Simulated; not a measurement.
LiVCuO4: single-point calculation (part 1 of 2)

LiVCuO4 (Imma, 14 atoms in the cell), computed with DFT PBE+U+D3(BJ), scalar-relativistic, plane waves, PAW, Ueff = 3.25 eV on V d; Ueff = 4 eV on Cu d, spin-polarised.

The structure derives from an entry of the Crystallography Open Database. Figures and captions count atoms from 1; the log counts them from 0 in places.

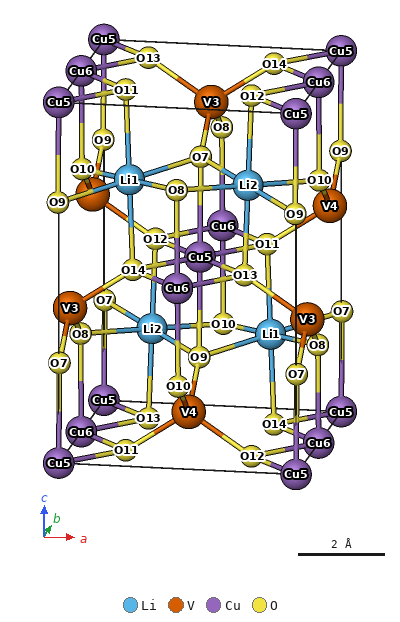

*The structure as given in the input (ball-and-stick view of the cell 2 times as large as that of the calculation, set on its symmetry axes, seen slightly off an axis; atoms are numbered from 1 in the order of the input).*

Near neighbours in the crystal (not all of them lie inside the picture): Li has 6 O at 2.11 to 2.18 Å; V has 4 O at 1.67 to 1.80 Å; Cu has 6 O at 1.97 to 2.41 Å; O has 1 Cu at 2.41 Å, 2 Li at 2.11 Å and 1 V at 1.67 Å; O has 2 Cu at 1.97 Å, 1 Li at 2.18 Å and 1 V at 1.80 Å.

Input file:
```yaml
crystal:
  lattice:
    - [-2.831, 2.9045, 4.379]
    - [2.831, -2.9045, 4.379]
    - [2.831, 2.9045, -4.379]
  atoms:
    - { symbol: Li, position: [0.0, 0.0, 0.5] }
    - { symbol: Li, position: [0.0, 0.5, 0.0] }
    - { symbol: V, position: [0.636, 0.386, 0.25], spin: 2.0 }
    - { symbol: V, position: [0.364, 0.614, 0.75], spin: 2.0 }
    - { symbol: Cu, position: [0.0, 0.0, 0.0], spin: 1.0 }
    - { symbol: Cu, position: [0.5, 0.0, 0.5], spin: 1.0 }
    - { symbol: O, position: [0.2912, 0.2748, 0.0164] }
    - { symbol: O, position: [0.7584, 0.2748, 0.4836] }
    - { symbol: O, position: [0.7088, 0.7252, 0.9836] }
    - { symbol: O, position: [0.2416, 0.7252, 0.5164] }
    - { symbol: O, position: [0.2493, 0.2345, 0.4852] }
    - { symbol: O, position: [0.2493, 0.7641, 0.0148] }
    - { symbol: O, position: [0.7507, 0.2359, 0.9852] }
    - { symbol: O, position: [0.7507, 0.7655, 0.5148] }
basis:
  ecutwfc: 420
kpoints:
  mp_grid: { grid: [4, 4, 4] }
hamiltonian:
  xc: pbe
  dispersion: d3bj
  hubbard:
    sites:
      - { species: V, l: d, u_eff: 3.25 }
      - { species: Cu, l: d, u_eff: 4.0 }
scf:
  occupations: { method: gaussian, width: 0.1 }
  lower_state_search: "off"
output:
  forces: true
  stress: true
  eigenvalues: true
  populations: true
magnetization:
  spin_polarized: true
```

Launched with:
```bash
dft run input.yaml --threads 2 --pin off --max-ram 5120MiB --backend cpu --events-out ev --progress --plain --runs-dir out
```

Output:
```
Li: projections on atomic orbitals take those of the free atom 1s2 2s1, of charge +0.00 (hamiltonian.pseudopotentials.projection_atoms); the dataset's partial waves leave at most 8.9e-11 of an orbital's norm unspanned inside its sphere
V: projections on atomic orbitals take those of the free atom [Ne] 3s2 3p6 3d3 4s2, of charge +0.00 (hamiltonian.pseudopotentials.projection_atoms); the dataset's partial waves leave at most 5.8e-7 of an orbital's norm unspanned inside its sphere
Cu: projections on atomic orbitals take those of the free atom [Ne] 3s2 3p6 3d10 4s1, of charge +0.00 (hamiltonian.pseudopotentials.projection_atoms); the dataset's partial waves leave at most 2.0e-6 of an orbital's norm unspanned inside its sphere
O: projections on atomic orbitals take those of the free atom [He] 2s2 2p4, of charge +0.00 (hamiltonian.pseudopotentials.projection_atoms); the dataset's partial waves leave at most 1.9e-8 of an orbital's norm unspanned inside its sphere
Engine: dft, aarch64-unknown-linux-gnu
Pseudopotentials: kind: paw
Pseudopotential: Li, paw, valence charge 3, recommended cutoff 420 eV (normal), Li.paw
Pseudopotential: V, paw, valence charge 13, recommended cutoff 420 eV (normal), V.paw
Pseudopotential: Cu, paw, valence charge 19, recommended cutoff 420 eV (normal), Cu.paw
Pseudopotential: O, paw, valence charge 6, recommended cutoff 420 eV (normal), O.paw
Functional definition: PBE
  parameter kappa = 0.804
  parameter beta = 0.06672455060314922
  exchange = pbe_x(kappa = kappa, mu = beta*pi^2/3)
  correlation = pbe_c(beta = beta)
Crystal: 14 atoms, lattice volume = 144.028 Å³
Basis set: ecut = 420 eV, 2795 PW (Γ), exchange–correlation on 80×80×80 points (8 copies of the dense FFT grid, shifted against one another)
Bands: 76, of which v1, the nominal top of the filled ones, is band 59 counted from 1 (58 counted from 0)
Symmetry: 8 space group operations
Space group: Imma (ITA 74), of the structure as read, at distance tolerance 5.2e-5 Å
Magnetic group: BNS 74.554 (UNI 652), of the structure as read, at distance tolerance 5.2e-5 Å
k-points: 18 of 64
Non-local potential: Li, projectors of the file, l = 0: 3, l = 1: 2, l = 2: 1
Non-local potential: V, projectors of the file, l = 0: 3, l = 1: 2, l = 2: 3, l = 3: 1
Non-local potential: Cu, projectors of the file, l = 0: 3, l = 1: 2, l = 2: 3, l = 3: 1
Non-local potential: O, projectors of the file, l = 0: 2, l = 1: 2, l = 2: 1
PAW form: soft (Blöchl's): semilocal exchange-correlation on the pseudo side does not see the compensation charge
PAW one-centre angular grid: Li, 110 points (default); XC on 64 Gauss nodes
PAW one-centre angular grid: V, 590 points (default); XC on 64 Gauss nodes
PAW one-centre angular grid: Cu, 590 points (default); XC on 64 Gauss nodes
PAW one-centre angular grid: O, 110 points (default); XC on 64 Gauss nodes
Initial density: superposition of atomic densities (chi_scale 0.1, normalization cell, long waves kept (reshape's long-wave potential 0.05 eV rms))
Starting moments: Σ|m| = 6 μB on 4 of 14 sites
Initial wavefunctions: pseudopotential atomic-orbital guess
Functional: x = pbe(κ = 0.804, μ = 0.2195149727645171), c = pbe(β = 0.06672455060314922)
SCF iter   1: F=—  HF=-24023.030220 eV  |F-HF|=—  |Δ(HF+E_count)|=         —  Δρ=1.08e-1 (↑4.10e-2 ↓1.08e-1)  dr2=1.05e1  dr2_m=5.33e0  M=1.513 μB ∫|m|=3.285 μB  β_m=0.30  ethr=3.10e-3  ⟨swp⟩=5.9  Hψ=9335  notcnv=0  defer=20
preconditioner: auto → Kerker (q_TF=auto, 2.639 Å⁻¹)  [metal: Δε(μ)=0.023 eV  Ē_g=11.609 eV  σ=0.100 eV  W_gap=0.13  n_scr=54 (ndim 8)  ℏωp=28.0 eV  f_vac=0.000  D(μ)=4.88/eV (n_scr^D=34)]
spin=Collinear: Kerker preconditioning applied to the charge; magnetization (m = ρ↑ − ρ↓) channel mixes plain (no charge-response kernel on spin).
SCF iter   2: F=—  HF=-24022.188376 eV  |F-HF|=—  |Δ(HF+E_count)|=   8.42e-1  Δρ=5.10e-2 (↑4.01e-2 ↓5.10e-2)  dr2=2.01e0  dr2_m=2.15e0  M=1.838 μB ∫|m|=3.452 μB  β_m=0.30  ethr=3.10e-3  ⟨swp⟩=2.0  Hψ=5436  notcnv=0  defer=396
SCF iter   3: F=—  HF=-24022.748310 eV  |F-HF|=—  |Δ(HF+E_count)|=   5.60e-1  Δρ=3.77e-2 (↑3.09e-2 ↓3.77e-2)  dr2=1.10e0  dr2_m=1.22e0  M=1.967 μB ∫|m|=3.363 μB  β_m=0.30  ethr=1.70e-3  ⟨swp⟩=2.2  Hψ=3462  notcnv=0  defer=392
SCF iter   4: F=—  HF=-24023.369510 eV  |F-HF|=—  |Δ(HF+E_count)|=   6.21e-1  Δρ=2.51e-2 (↑2.51e-2 ↓2.44e-2)  dr2=1.43e-1  dr2_m=7.54e-1  M=1.999 μB ∫|m|=3.224 μB  β_m=0.30  ethr=9.29e-4  ⟨swp⟩=2.2  Hψ=4743  notcnv=0  defer=389
SCF iter   5: F=—  HF=-24023.701070 eV  |F-HF|=—  |Δ(HF+E_count)|=   3.32e-1  Δρ=2.15e-2 (↑2.15e-2 ↓2.08e-2)  dr2=2.69e-1  dr2_m=5.11e-1  M=2.000 μB ∫|m|=3.091 μB  β_m=0.30  ethr=1.21e-4  ⟨swp⟩=2.2  Hψ=4025  notcnv=0  defer=390
SCF iter   6: F=—  HF=-24023.885054 eV  |F-HF|=—  |Δ(HF+E_count)|=   1.84e-1  Δρ=1.60e-2 (↑1.60e-2 ↓1.59e-2)  dr2=3.14e-2  dr2_m=3.31e-1  M=2.000 μB ∫|m|=2.951 μB  β_m=0.30  ethr=1.21e-4  ⟨swp⟩=2.0  Hψ=3810  notcnv=0  defer=394
SCF iter   7: F=—  HF=-24024.009367 eV  |F-HF|=—  |Δ(HF+E_count)|=   1.24e-1  Δρ=1.32e-2 (↑1.30e-2 ↓1.32e-2)  dr2=8.24e-3  dr2_m=2.25e-1  M=2.000 μB ∫|m|=2.830 μB  β_m=0.30  ethr=2.66e-5  ⟨swp⟩=2.0  Hψ=3992  notcnv=0  defer=394
SCF iter   8: F=—  HF=-24024.104220 eV  |F-HF|=—  |Δ(HF+E_count)|=   9.49e-2  Δρ=1.14e-2 (↑1.14e-2 ↓1.06e-2)  dr2=7.38e-3  dr2_m=1.57e-1  M=2.000 μB ∫|m|=2.716 μB  β_m=0.30  ethr=6.98e-6  ⟨swp⟩=2.1  Hψ=4963  notcnv=0  defer=392
SCF iter   9: F=—  HF=-24024.157380 eV  |F-HF|=—  |Δ(HF+E_count)|=   5.32e-2  Δρ=9.50e-3 (↑9.50e-3 ↓9.03e-3)  dr2=2.75e-3  dr2_m=1.13e-1  M=2.000 μB ∫|m|=2.626 μB  β_m=0.30  ethr=6.25e-6  ⟨swp⟩=1.9  Hψ=3472  notcnv=0  defer=396
SCF iter  10: F=—  HF=-24024.192082 eV  |F-HF|=—  |Δ(HF+E_count)|=   3.47e-2  Δρ=7.95e-3 (↑7.57e-3 ↓7.95e-3)  dr2=8.86e-4  dr2_m=7.93e-2  M=2.000 μB ∫|m|=2.541 μB  β_m=0.30  ethr=2.33e-6  ⟨swp⟩=2.0  Hψ=4509  notcnv=0  defer=398
SCF iter  11: F=—  HF=-24024.218319 eV  |F-HF|=—  |Δ(HF+E_count)|=   2.62e-2  Δρ=6.83e-3 (↑6.67e-3 ↓6.83e-3)  dr2=2.56e-3  dr2_m=5.93e-2  M=2.000 μB ∫|m|=2.472 μB  β_m=0.30  ethr=7.51e-7  ⟨swp⟩=2.1  Hψ=4402  notcnv=0  defer=396
SCF iter  12: F=—  HF=-24024.237243 eV  |F-HF|=—  |Δ(HF+E_count)|=   1.89e-2  Δρ=5.88e-3 (↑5.57e-3 ↓5.88e-3)  dr2=1.19e-3  dr2_m=4.29e-2  M=2.000 μB ∫|m|=2.408 μB  β_m=0.30  ethr=7.51e-7  ⟨swp⟩=2.1  Hψ=4489  notcnv=0  defer=396
SCF iter  13: F=—  HF=-24024.250553 eV  |F-HF|=—  |Δ(HF+E_count)|=   1.33e-2  Δρ=5.03e-3 (↑4.82e-3 ↓5.03e-3)  dr2=1.18e-3  dr2_m=3.18e-2  M=2.000 μB ∫|m|=2.353 μB  β_m=0.30  ethr=7.51e-7  ⟨swp⟩=2.0  Hψ=3736  notcnv=0  defer=396
Mixer restart at iter 13: flushing history
spin-set hold released at iteration 13 (site moments contracting): the magnetisation degrees of freedom join the quasi-Newton model from the next iteration; the mixer history was flushed
SCF iter  14: F=—  HF=-24024.259989 eV  |F-HF|=—  |Δ(HF+E_count)|=   9.44e-3  Δρ=4.32e-3 (↑4.17e-3 ↓4.32e-3)  dr2=1.19e-3  dr2_m=2.35e-2  M=2.000 μB ∫|m|=2.305 μB  β_m=0.37  ethr=7.51e-7  ⟨swp⟩=2.0  Hψ=3746  notcnv=0  defer=396
SCF iter  15: F=—  HF=-24024.280020 eV  |F-HF|=—  |Δ(HF+E_count)|=   2.00e-2  Δρ=2.10e-3 (↑1.79e-3 ↓2.10e-3)  dr2=6.25e-4  dr2_m=4.93e-3  M=2.000 μB ∫|m|=2.146 μB  β_m=0.70  ethr=7.51e-7  ⟨swp⟩=3.0  Hψ=4495  notcnv=0  defer=396
SCF iter  16: F=—  HF=-24024.285020 eV  |F-HF|=—  |Δ(HF+E_count)|=   5.00e-3  Δρ=6.82e-4 (↑6.82e-4 ↓5.82e-4)  dr2=8.55e-4  dr2_m=3.03e-4  M=2.000 μB ∫|m|=2.116 μB  β_m=0.85  ethr=5.29e-7  ⟨swp⟩=2.6  Hψ=4552  notcnv=0  defer=396
SCF iter  17: F=—  HF=-24024.285338 eV  |F-HF|=—  |Δ(HF+E_count)|=   3.18e-4  Δρ=6.35e-4 (↑1.78e-4 ↓6.35e-4)  dr2=7.07e-4  dr2_m=1.33e-4  M=2.000 μB ∫|m|=2.116 μB  β_m=0.92  ethr=5.29e-7  ⟨swp⟩=2.0  Hψ=4068  notcnv=0  defer=396
SCF iter  18: F=—  HF=-24024.285394 eV  |F-HF|=—  |Δ(HF+E_count)|=   5.58e-5  Δρ=2.74e-4 (↑2.74e-4 ↓1.66e-4)  dr2=2.43e-4  dr2_m=1.05e-5  M=2.000 μB ∫|m|=2.118 μB  β_m=0.88  ethr=5.29e-7  ⟨swp⟩=2.0  Hψ=3541  notcnv=0  defer=396
SCF iter  19: F=—  HF=-24024.285391 eV  |F-HF|=—  |Δ(HF+E_count)|=   2.63e-6  Δρ=1.23e-4 (↑1.23e-4 ↓1.20e-4)  dr2=6.09e-5  dr2_m=3.86e-6  M=2.000 μB ∫|m|=2.119 μB  β_m=0.72  ethr=2.06e-7  ⟨swp⟩=2.1  Hψ=3824  notcnv=0  defer=391
SCF iter  20: F=—  HF=-24024.285399 eV  |F-HF|=—  |Δ(HF+E_count)|=   7.57e-6  Δρ=4.75e-5 (↑2.90e-5 ↓4.75e-5)  dr2=4.20e-6  dr2_m=5.79e-7  M=2.000 μB ∫|m|=2.119 μB  β_m=0.86  ethr=5.16e-8  ⟨swp⟩=2.1  Hψ=3636  notcnv=0  defer=391
SCF iter  21: F=—  HF=-24024.285400 eV  |F-HF|=—  |Δ(HF+E_count)|=   1.05e-6  Δρ=2.36e-5 (↑1.01e-5 ↓2.36e-5)  dr2=1.29e-6  dr2_m=7.87e-8  M=2.000 μB ∫|m|=2.119 μB  β_m=0.70  ethr=3.56e-9  ⟨swp⟩=2.0  Hψ=3819  notcnv=0  defer=391
iter 22 met the thresholds in force, and the SCF goes on: an eigenvalue changes by 0.52 meV, over its tolerance of 0.50 meV (output.eigenvalues, Limitations)
SCF iter  22: F=-24024.285399 eV  HF=-24024.285399 eV  |F-HF|=5.75e-8  |Δ(HF+E_count)|=   3.34e-7  Δρ=4.21e-6 (↑3.73e-6 ↓4.21e-6)  dr2=9.29e-8  dr2_m=2.26e-9  M=2.000 μB ∫|m|=2.119 μB  β_m=0.71  ethr=8.47e-11  ⟨swp⟩=8.6  Hψ=12786  notcnv=0
iter 23 met the thresholds in force, and the SCF goes on: an eigenvalue changes by 0.51 meV, over its tolerance of 0.50 meV (output.eigenvalues, Limitations)
SCF iter  23: F=-24024.285399 eV  HF=-24024.285399 eV  |F-HF|=2.16e-8  |Δ(HF+E_count)|=   2.02e-9  Δρ=2.19e-6 (↑1.75e-6 ↓2.19e-6)  dr2=4.48e-8  dr2_m=5.87e-10  M=2.000 μB ∫|m|=2.119 μB  β_m=1.00  ethr=7.87e-11  ⟨swp⟩=2.0  Hψ=8134  notcnv=0
Mixer restart at iter 23: flushing history
SCF iter  24: F=-24024.285399 eV  HF=-24024.285399 eV  |F-HF|=3.26e-7  |Δ(HF+E_count)|=   5.32e-8  Δρ=7.25e-6 (↑6.25e-6 ↓7.25e-6)  dr2=3.33e-7  dr2_m=4.42e-9  M=2.000 μB ∫|m|=2.119 μB  β_m=1.00  ethr=3.80e-11  ⟨swp⟩=2.0  Hψ=4031  notcnv=0  κ⁻¹=1.0e0(r=1)
SCF iter  25: F=-24024.285399 eV  HF=-24024.285399 eV  |F-HF|=1.17e-7  |Δ(HF+E_count)|=   4.16e-8  Δρ=4.05e-6 (↑3.89e-6 ↓4.05e-6)  dr2=1.23e-7  dr2_m=1.19e-10  M=2.000 μB ∫|m|=2.119 μB  β_m=1.00  ethr=3.80e-11  ⟨swp⟩=2.1  Hψ=4472  notcnv=0  κ⁻¹=4.2e-2(r=2)
SCF iter  26: F=-24024.285399 eV  HF=-24024.285399 eV  |F-HF|=4.97e-8  |Δ(HF+E_count)|=   6.90e-9  Δρ=3.17e-6 (↑2.84e-6 ↓3.17e-6)  dr2=5.16e-8  dr2_m=1.39e-10  M=2.000 μB ∫|m|=2.119 μB  ethr=3.80e-11  ⟨swp⟩=3.0  Hψ=6696  notcnv=0
SCF 1 converged in 26 iterations: F = -24024.285399 eV  dr2 = 5.16e-8
  greatest PAW one-centre occupation: 1.000 electrons in one spin orbital (limit 2), on the Cu atom at site 4 (counted from 0), in its partial waves of l = 0
```

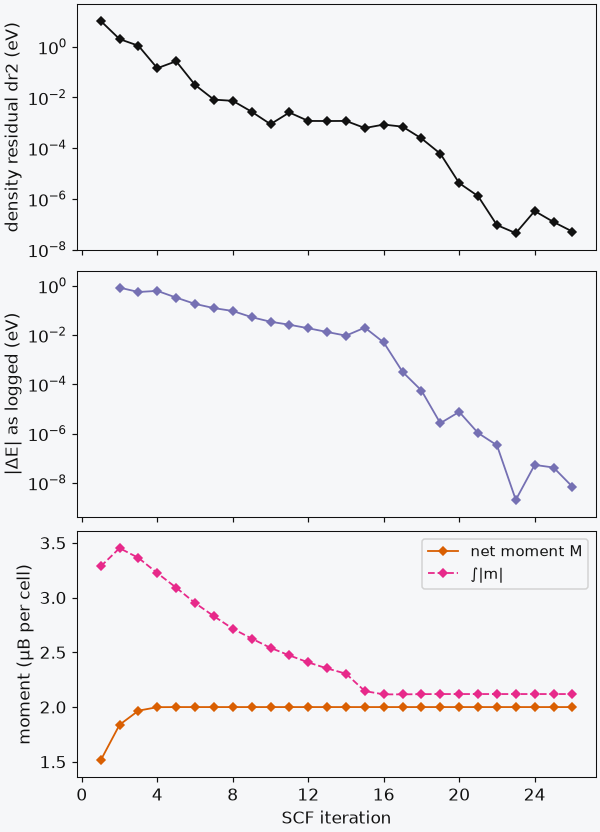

*Convergence of the self-consistent field: density residual dr2, size of the energy change and magnetic moment against the SCF iteration.*

The residual falls unevenly and jumps up by a factor of two or more 2 times on the way down. The net moment goes from 1.5 to 2.0 μB per cell.

Time and hardware: the PBE+U+D3(BJ) single point behind this (14 atoms in its input) took 33 s of wall time on 2 threads of Arm Neoverse V2, with a peak memory of 0.75 GiB. The host was shared, so the time is rough. The program was a development build.
